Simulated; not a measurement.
# Phonon dispersion of S

S in the cubic space group Fm3̄m, a = 3.910 Å. The plot shows phonons computed with PBEsol by density-functional perturbation theory on 4 × 4 × 4 wavevectors (a plane-wave cutoff of 707 eV and 16 × 16 × 16 k-points), at the computed lattice constants.

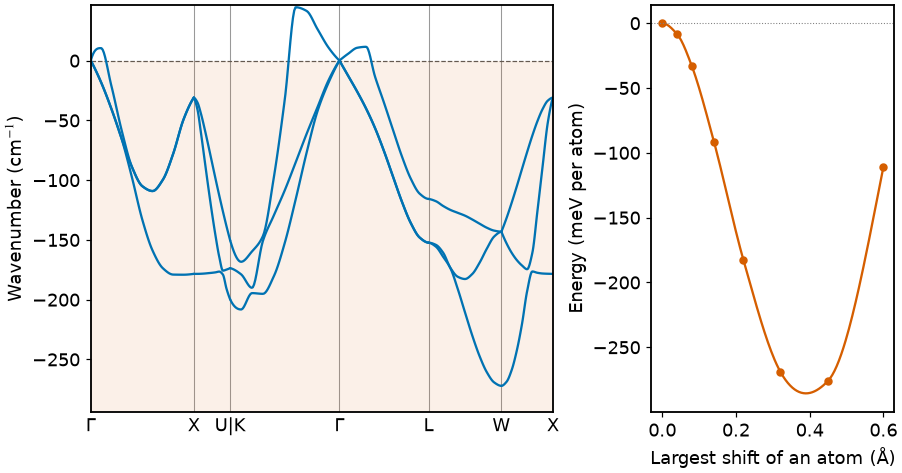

Imaginary frequencies are drawn below zero, as usual. Three branches dip below zero; the softest mode has 272i cm⁻¹, at W. In the harmonic approximation the energy therefore falls when the atoms are displaced along that mode, so this structure of S isn't a minimum of the energy with PBEsol. The right-hand panel shows the energy as the atoms are moved along this pattern in the fixed cell: it falls to −275.9 meV per atom at a shift of about 0.45 Å and then rises again, one side of a double well. Interpolated over the whole Brillouin zone, roughly 98 % of the modes are imaginary.

Whether S takes this structure at room conditions isn't tested here.

The underlying crystal structure is not the ambient form of S, or its cell was measured under non-ambient conditions.

The run (DFPT phonons, PBEsol, S, 1 atom, k-mesh 16×16×16, cutoff 707.5 eV, q-mesh 4×4×4) took 35 s on 4 threads of Arm Neoverse V2, shared host.
